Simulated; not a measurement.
## Single-point calculation of LuBi

- system: LuBi (Fm-3m, 2 atoms in the cell)
- method: DFT, r2SCAN, PAW with the program's default frozen-core files, scalar-relativistic; levels and slopes on a fine mesh, independent-particle optical spectra, no spin polarisation

The structure derives from a Materials Project entry. It belongs to a series of runs on one base structure; here: PAW files in place of LAPW.

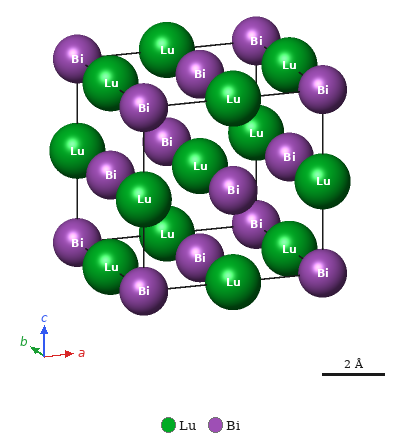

Fig. 1: The input geometry (spheres-only view of the cell 4 times as large as that of the calculation, set on its symmetry axes, seen slightly off an axis). An atom can appear more than once, as a periodic image.

Key numbers

| quantity | value |
| --- | --- |
| outcome | converged |
| space group (tolerance 0.01 Å) | Fm-3m (225) |
| electrons treated | 40 |
| free energy | −27156.6082 eV |
| Fermi energy | 12.848 eV |
| pressure | 0.00 GPa |
| largest force (length of the vector) | under 0.001 eV/Å |
| hardware | 1 thread of Arm Neoverse V2, 24 GiB of memory available, shared host |
| wall time | 6.1 min |
| peak memory | 1.9 GiB |

Warnings of the run: the optical spectrum is taken on partly filled bands. Spin–orbit coupling is left out, which matters for Bi.

Input
```yaml
crystal:
  lattice:
    - [0.0, 3.10031195189, 3.10031195189]
    - [3.10031195189, 0.0, 3.10031195189]
    - [3.10031195189, 3.10031195189, 0.0]
  atoms:
    - { symbol: Lu, position: [0.5, 0.5, 0.5] }
    - { symbol: Bi, position: [0.0, 0.0, 0.0] }
kpoints:
  mp_grid: { grid: [12, 12, 12] }
scf:
  occupations: { method: fermi_dirac, width: 0.1 }
hamiltonian:
  xc: r2scan
  pseudopotentials: { kind: paw }
output:
  forces: true
  stress: true
  eigenvalues: true
  eigenstates:
    nscf_kmesh: { grid: [16, 16, 16] }
    de_dk: true
    e_range: [-14, 14]
  optics:
    e_range: [0, 30]
    de: 0.2
    sigma: 0.15
    bands: { spectra_wanted_up_to: 30 }
    nscf_kmesh: { grid: [16, 16, 16] }
    drude_damping: 0.1
checkpoint:
  write: ck
  write_wavefunctions: false
```

Run as:
```bash
dft run input.yaml --threads 1 --pin off --max-ram 3072MiB --backend cpu --events-out ev --progress --plain --runs-dir out
```

The program's output
```
Engine: dft, aarch64-unknown-linux-gnu
Pseudopotentials: kind: paw
Pseudopotential: Lu, paw, valence charge 25, recommended cutoff 500 eV (meta_gga), Lu.paw
Pseudopotential: Bi, paw, valence charge 15, recommended cutoff 500 eV (meta_gga), Bi.paw
Functional definition: r2SCAN
  parameter k0 = 0.174
  parameter k1 = 0.065
  parameter a1 = 4.9479
  exchange = r2scan_x(k0 = k0, k1 = k1, a1 = a1)
  correlation = r2scan_c
Crystal: 2 atoms, lattice volume = 59.600 Å³
Basis set: ecut = 500 eV, 1459 PW (Γ), exchange–correlation on 128×128×128 points (64 copies of the dense FFT grid, shifted against one another)
Bands: 24, of which v1, the nominal top of the filled ones, is band 20 counted from 1 (19 counted from 0)
Symmetry: 48 space group operations
Space group: Fm-3m (ITA 225), of the structure as read, at distance tolerance 3.9e-5 Å
k-points: 72 of 1728
Non-local potential: Lu, projectors of the file, l = 0: 3, l = 1: 2, l = 2: 2, l = 3: 3
Non-local potential: Bi, projectors of the file, l = 0: 2, l = 1: 2, l = 2: 2, l = 3: 2
PAW form: soft (Blöchl's): semilocal exchange-correlation on the pseudo side does not see the compensation charge
PAW frozen core: Lu, regenerated for the run's functional (the file was generated under x = pbe(κ = 0.804, μ = 0.2195149727645171), c = pbe(β = 0.06672455060314922))
PAW frozen core: Bi, regenerated for the run's functional (the file was generated under x = pbe(κ = 0.804, μ = 0.2195149727645171), c = pbe(β = 0.06672455060314922))
PAW one-centre angular grid: Lu, 974 points (default); XC on 160 Gauss nodes
PAW one-centre angular grid: Bi, 590 points (default); XC on 160 Gauss nodes
Initial density: superposition of atomic densities (neutral atoms: chi_scale 0, normalization atom), corrected by the library's trained network
Initial wavefunctions: pseudopotential atomic-orbital guess
Functional: x = r2scan, c = r2scan; τ floored in thin density (d = 2e-4 eV/Å³)
SCF iter   1: F=—  HF=-27156.607145 eV  |F-HF|=—  |Δ(HF+E_count)|=         —  Δρ=6.44e-3  dr2=2.12e-2  dr2_τ=1.23e-2  ethr=1.77e-3  ⟨swp⟩=5.6  Hψ=7717  notcnv=0
preconditioner: auto → Kerker (q_TF=auto, 2.553 Å⁻¹)  [metal: Δε(μ)=0.057 eV  Ē_g=16.702 eV  σ=0.100 eV  W_gap=0.14  n_scr=14 (ndim 8)  ℏωp=29.7 eV  f_vac=0.000  D(μ)=0.21/eV (n_scr^D=0)]
SCF iter   2: F=—  HF=-27156.612788 eV  |F-HF|=—  |Δ(HF+E_count)|=   5.64e-3  Δρ=4.78e-3  dr2=1.63e-2  dr2_τ=2.08e-3  ethr=5.29e-5  ⟨swp⟩=2.6  Hψ=4302  notcnv=0
SCF iter   3: F=—  HF=-27156.608705 eV  |F-HF|=—  |Δ(HF+E_count)|=   4.08e-3  Δρ=3.00e-3  dr2=7.67e-3  dr2_τ=1.93e-4  ethr=4.07e-5  ⟨swp⟩=2.0  Hψ=2921  notcnv=0
SCF iter   4: F=—  HF=-27156.608291 eV  |F-HF|=—  |Δ(HF+E_count)|=   4.14e-4  Δρ=4.84e-4  dr2=2.21e-4  dr2_τ=2.32e-5  ethr=1.92e-5  ⟨swp⟩=2.0  Hψ=3078  notcnv=0
SCF iter   5: F=—  HF=-27156.608216 eV  |F-HF|=—  |Δ(HF+E_count)|=   7.56e-5  Δρ=1.55e-4  dr2=9.37e-6  dr2_τ=2.85e-6  ethr=5.52e-7  ⟨swp⟩=2.0  Hψ=3185  notcnv=0
SCF iter   6: F=—  HF=-27156.608208 eV  |F-HF|=—  |Δ(HF+E_count)|=   7.37e-6  Δρ=8.43e-5  dr2=4.05e-6  dr2_τ=9.09e-7  ethr=2.34e-8  ⟨swp⟩=3.5  Hψ=4333  notcnv=0
SCF iter   7: F=—  HF=-27156.608194 eV  |F-HF|=—  |Δ(HF+E_count)|=   1.41e-5  Δρ=1.25e-5  dr2=8.87e-8  dr2_τ=2.23e-8  ethr=1.01e-8  ⟨swp⟩=2.0  Hψ=3163  notcnv=0
SCF iter   8: F=—  HF=-27156.608194 eV  |F-HF|=—  |Δ(HF+E_count)|=   1.40e-7  Δρ=5.11e-6  dr2=2.02e-8  dr2_τ=3.40e-10  ethr=2.22e-10  ⟨swp⟩=2.0  Hψ=3177  notcnv=0
SCF iter   9: F=—  HF=-27156.608194 eV  |F-HF|=—  |Δ(HF+E_count)|=   3.30e-8  Δρ=1.38e-6  dr2=1.63e-9  dr2_τ=4.06e-11  ethr=5.04e-11  ⟨swp⟩=2.0  Hψ=2570  notcnv=0
SCF iter  10: F=—  HF=-27156.608194 eV  |F-HF|=—  |Δ(HF+E_count)|=   2.01e-9  Δρ=5.31e-7  dr2=1.20e-10  dr2_τ=4.13e-11  ethr=4.08e-12  ⟨swp⟩=2.0  Hψ=3102  notcnv=0
SCF iter  11: F=—  HF=-27156.608194 eV  |F-HF|=—  |Δ(HF+E_count)|=  1.02e-10  Δρ=1.88e-7  dr2=1.52e-11  dr2_τ=6.27e-12  ethr=1.00e-12  ⟨swp⟩=2.0  Hψ=2562  notcnv=0
SCF iter  12: F=-27156.608194 eV  HF=-27156.608194 eV  |F-HF|=1.09e-11  |Δ(HF+E_count)|=  3.64e-12  Δρ=4.95e-8  dr2=1.57e-12  dr2_τ=1.09e-13  ethr=1.00e-12  ⟨swp⟩=7.0  Hψ=10452  notcnv=0
SCF 1 converged in 12 iterations: F = -27156.608194 eV  dr2 = 1.57e-12
  greatest PAW one-centre occupation: 0.996 electrons in one spin orbital (limit 2), on the Lu atom at site 0 (counted from 0), in its partial waves of l = 0
```

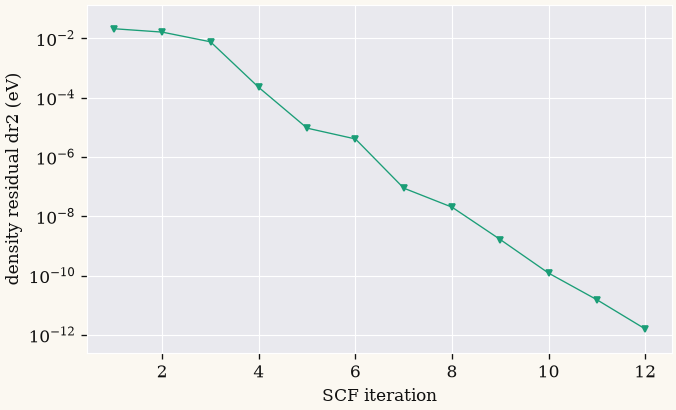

Fig. 2: Convergence of the self-consistent field: density residual dr2 against the SCF iteration. The residual falls at every step.

```
NSCF: frozen V_eff on 145 k-points
Optics k sum: 0 of 145 k-points
Optics k sum: 8 of 145 k-points
Optics k sum: 15 of 145 k-points
Optics k sum: 22 of 145 k-points
Optics k sum: 29 of 145 k-points
Optics k sum: 37 of 145 k-points
Optics k sum: 44 of 145 k-points
Optics k sum: 51 of 145 k-points
Optics k sum: 58 of 145 k-points
Optics k sum: 66 of 145 k-points
Optics k sum: 73 of 145 k-points
Optics k sum: 80 of 145 k-points
Optics k sum: 87 of 145 k-points
Optics k sum: 95 of 145 k-points
Optics k sum: 102 of 145 k-points
Optics k sum: 109 of 145 k-points
Optics k sum: 116 of 145 k-points
Optics k sum: 124 of 145 k-points
Optics k sum: 131 of 145 k-points
Optics k sum: 138 of 145 k-points
Optics k sum: 145 of 145 k-points
Optics k sum: 0 of 145 k-points
Optics k sum: 8 of 145 k-points
Optics k sum: 15 of 145 k-points
Optics k sum: 22 of 145 k-points
Optics k sum: 29 of 145 k-points
Optics k sum: 37 of 145 k-points
Optics k sum: 44 of 145 k-points
Optics k sum: 51 of 145 k-points
Optics k sum: 58 of 145 k-points
Optics k sum: 66 of 145 k-points
Optics k sum: 73 of 145 k-points
Optics k sum: 80 of 145 k-points
Optics k sum: 87 of 145 k-points
Optics k sum: 95 of 145 k-points
Optics k sum: 102 of 145 k-points
Optics k sum: 109 of 145 k-points
Optics k sum: 116 of 145 k-points
Optics k sum: 124 of 145 k-points
Optics k sum: 131 of 145 k-points
Optics k sum: 138 of 145 k-points
Optics k sum: 145 of 145 k-points
Optics k sum: 0 of 145 k-points
Optics k sum: 8 of 145 k-points
Optics k sum: 15 of 145 k-points
Optics k sum: 22 of 145 k-points
Optics k sum: 29 of 145 k-points
Optics k sum: 37 of 145 k-points
Optics k sum: 44 of 145 k-points
Optics k sum: 51 of 145 k-points
Optics k sum: 58 of 145 k-points
Optics k sum: 66 of 145 k-points
Optics k sum: 73 of 145 k-points
Optics k sum: 80 of 145 k-points
Optics k sum: 87 of 145 k-points
Optics k sum: 95 of 145 k-points
Optics k sum: 102 of 145 k-points
Optics k sum: 109 of 145 k-points
Optics k sum: 116 of 145 k-points
Optics k sum: 124 of 145 k-points
Optics k sum: 131 of 145 k-points
Optics k sum: 138 of 145 k-points
Optics k sum: 145 of 145 k-points
NSCF: frozen V_eff on 145 k-points
output.optics: what the bands over the 74 summed would add to eps1, eps2 and the energy-loss function is held between a lower and an upper bound (6 Lanczos steps). eps1, eps2 and their loss function (loss_summed_bands) are given on every row as the summed bands alone make them. Along an axis, on a row where the two bounds hold the loss function to about 1 % of the greater of itself and 0.5 % of |1/eps|, its cell (loss_completed) is given, with the completed eps1 and eps2 that it is formed of (a cell that is left empty reads nan in the table and null in the record). The two bounds hold it so along every axis on all 150 rows up to 30.000 eV. The run works to bound the rows up to 30.000 eV and no higher ones: a peak of the loss function over that energy may be left empty with no warning. To have the run work for it, set output.optics.bands.spectra_wanted_up_to to a higher energy. perfect_screening_sum, loss_f_sum_n_eff and, beside carriers, perfect_screening_limit are those of loss_summed_bands: over the bounded function the two sums would run over rows that are not all bounded, and lack what the bands left out lay past the top of the energy grid. Bounded is said of the bands left out alone, which are those that the basis at basis.ecutwfc holds: it says nothing of that cutoff, of the k-point mesh, of what the sum inside its cells errs by (eps2_relative_error), of the factors of all_electron_strengths, nor of how far the SCF is converged. The bands left out are taken at the k-points, and what their mean over the points' cells stands off that by is in neither bound: the run's estimate of it, which the test of a row counts in, is 0.03 % of |eps| at the most among the values given; where the mean stood off by over 0.5 % the points' spread read 0.1 to 3 times that
SCF converged after 12 iterations
Free energy (F): -27156.608194 eV
Harris-Foulkes:  -27156.608194 eV  (|F-HF|=1.09e-11)
Internal energy: -27156.600894 eV  (E = F + TS)
E sigma→0 (E₀):  -27156.604544 eV
Entropy (-TS):   -0.007300 eV (-3.650 meV/atom)
Fermi energy:    12.847983 eV
--- Per-component energies (eV) ---
  E_band       = -126.522769
  E_kinetic    = 721.769742
  E_local      = -8590.271563  (includes V_loc(G=0)·N_el)
  E_nonlocal   = 1128.281992
  E_hartree    = 3483.811064
  E_xc         = -354.742833
  E_vxc        = -447.621228  (∫ρ·V_xc dr)
  E_paw        = -18072.862986  (= ΣΔE_a)
  E_vpaw       = 67.145973  (= ΣTr[D̂ρ^β])
  E_aug_tail   = -0.000275  (compensation charges beyond the density's cutoff)
  E_vtau       = 26.550572  (kinetic-family band-sum trace: ∫τ·v_τ [+ j·A + Jᵃ·Aᵃ] dr)
  E_ewald      = -5474.139105
  E_core_change = 1.553070  (= ΣΔE_core)
  E_smearing   = -0.007300  (= −TS)
  E_closure    = -0.000000  (closes the sum)
  Σ components = -27156.608194   (vs F -27156.608194, Δ=0.00e0)
--- Forces (eV/Å), atoms counted from 1 ---
  atom   1  Lu     0.00000000    -0.00000000    -0.00000000
  atom   2  Bi    -0.00000000    -0.00000000     0.00000000
  max |Σ_I F_I| component: 1.20e-28 eV/Å
--- Stress (GPa, compression-positive) ---
       -0.000445      -0.000000       0.000000
        0.000000      -0.000445       0.000000
       -0.000000       0.000000      -0.000445
  P = ⅓ Tr σ = -0.0004 GPa (-0.004 kbar)
--- Band table (eV; the first three rows and the last of 72) ---
  k-point 0: bands = ["-45.9664", "-15.9719", "-15.9719", "-15.9719", "-10.0950", "-10.0950", "-10.0284", "-10.0284", "-10.0284", "0.5707", "6.8941", "6.8941", "6.8941", "6.9094", "6.9316", "6.9316", "6.9316", "13.5035", "13.5035", "13.5035", "14.1086", "14.1086", "14.1086", "14.8065"]
  k-point 1: bands = ["-45.9664", "-15.9754", "-15.9732", "-15.9732", "-10.0925", "-10.0925", "-10.0278", "-10.0274", "-10.0274", "0.6402", "6.8938", "6.8961", "6.8961", "6.9101", "6.9307", "6.9307", "6.9317", "12.4506", "12.9676", "12.9676", "14.2643", "14.2643", "14.3436", "15.3746"]
  k-point 2: bands = ["-45.9662", "-15.9849", "-15.9766", "-15.9766", "-10.0856", "-10.0856", "-10.0261", "-10.0248", "-10.0248", "0.8401", "6.8935", "6.9017", "6.9017", "6.9120", "6.9283", "6.9283", "6.9319", "11.0453", "12.2285", "12.2285", "14.4180", "14.5050", "14.5050", "16.4192"]
  k-point 71: bands = ["-45.9653", "-16.0001", "-16.0001", "-15.9994", "-10.0933", "-10.0644", "-10.0190", "-10.0190", "-10.0029", "1.9310", "6.9086", "6.9141", "6.9141", "6.9211", "6.9211", "6.9236", "6.9363", "9.7800", "9.7800", "9.8778", "15.2144", "15.3260", "15.3260", "16.6438"]
--- Fermi surface from the table of eigenstates, both spin states counted (twice the sheets' area in a run without spin) ---
  How far the three rows differ hints at the mesh's error and does not bound it.
  reading                E - E_F (eV)   area (Å⁻²)  resistivity times mean free path along x, y, z (Ω·m²), under one mean free path over the surface
  by tetrahedra                0.0210        3.724  8.2098e-15  8.2098e-15  8.2098e-15
  by the states' slopes       -0.0028        4.359  7.0129e-15  7.0129e-15  7.0129e-15
  on every second point        0.0596        1.997  1.5311e-14  1.5311e-14  1.5311e-14
```
